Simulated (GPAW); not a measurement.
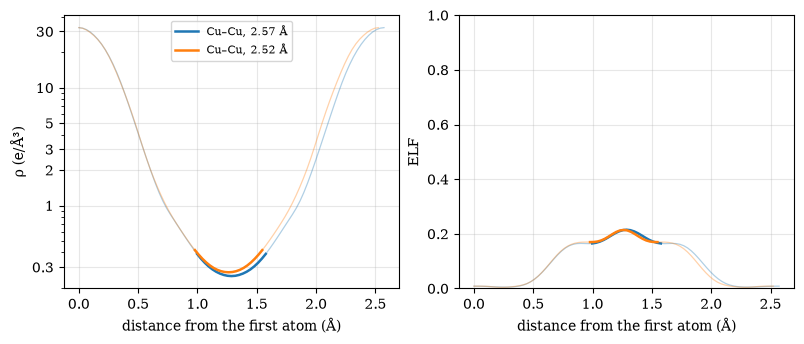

Figure. Cu. Valence electron density and ELF along straight lines between neighbouring atoms. Thin, pale parts lie inside the atomic spheres.

Space group P-1.

These are results of GPAW, GPAW Kohn-Sham DFT of a periodic cell, vdW-DF, GPAW PAW data sets (gpaw-data 1.2.1), not measurements.

Core electrons are frozen (PAW), and the valence fields are smoothed inside the atomic spheres.

Input

```
from ase import Atoms
from ase.dft.bandgap import bandgap
from ase.io import write
from ase.units import Bohr
from gpaw import GPAW, PW
from gpaw.elf import elf_from_dft_calculation

atoms = Atoms(['Cu'],
              cell=[[0.032045, 1.821603, 1.785659],
                    [1.836466, 0.017146, 1.800558],
                    [1.834844, 1.83488, 0.018768]],
              scaled_positions=[[0.0, 0.0, 0.0]],
              pbc=True)

calc = GPAW(mode=PW(600),
            xc={'name': 'vdW-DF', 'backend': 'libvdwxc'},
            kpts={'size': (9, 9, 9), 'gamma': True},
            occupations={'name': 'fermi-dirac', 'width': 0.05},
            nbands=14,
            convergence={'density': 1e-05, 'energy': 1e-05},
            maxiter=150,
            txt='gpaw.txt')
atoms.calc = calc
energy = atoms.get_potential_energy()
forces = atoms.get_forces()
calc.write('gs.gpw')
write('result.traj', atoms)
print(f'Energy: {energy:.6f} eV')
print('Forces (eV/A):')
print(forces.round(4))
print('Fermi level:', round(calc.get_fermi_level(), 4), 'eV')
print(f'Gap: {bandgap(calc)[0]:.4f} eV, direct: {bandgap(calc, direct=True)[0]:.4f} eV')

# fields on the real-space grid
write('density.cube', atoms, data=calc.get_pseudo_density() * Bohr**3)
write('potential.cube', atoms, data=calc.get_electrostatic_potential())
write('elf.cube', atoms, data=elf_from_dft_calculation(calc).data)

path = atoms.cell.bandpath('XGY,LGZ,NGM,RG', npoints=60, eps=1e-4)
bs_calc = calc.fixed_density(kpts=path, symmetry='off', nbands=21,
                             convergence={'bands': 'CBM+6.0', 'eigenstates': 1e-6}, txt='bands.txt')
bs = bs_calc.band_structure()
bs.write('bs.json')
print(f'Gap on the path: {bandgap(bs_calc)[0]:.4f} eV')
```

Command:

```sh
OMP_NUM_THREADS=1 python run.py
```

Below, planes, directions and counts refer to the conventional cell (a = 2.52 Å, b = 2.55 Å, c = 2.55 Å, α = 91.14°, β = 118.50°, γ = 119.56°).

> Compare the contacts.

Cu–Cu (2.57 Å): ρ is about 0.25 e/Å³ halfway; the ELF is about 0.20 at the midpoint (no shared electron pair shows on this line).
Cu–Cu (2.52 Å): ρ at the midpoint is about 0.27 e/Å³; the ELF is about 0.20 at the midpoint: no localised pair shows between them.

The vdW-DF band structure behind this took 44 s of wall time on one thread of Arm Neoverse V1. The host was shared with other jobs.
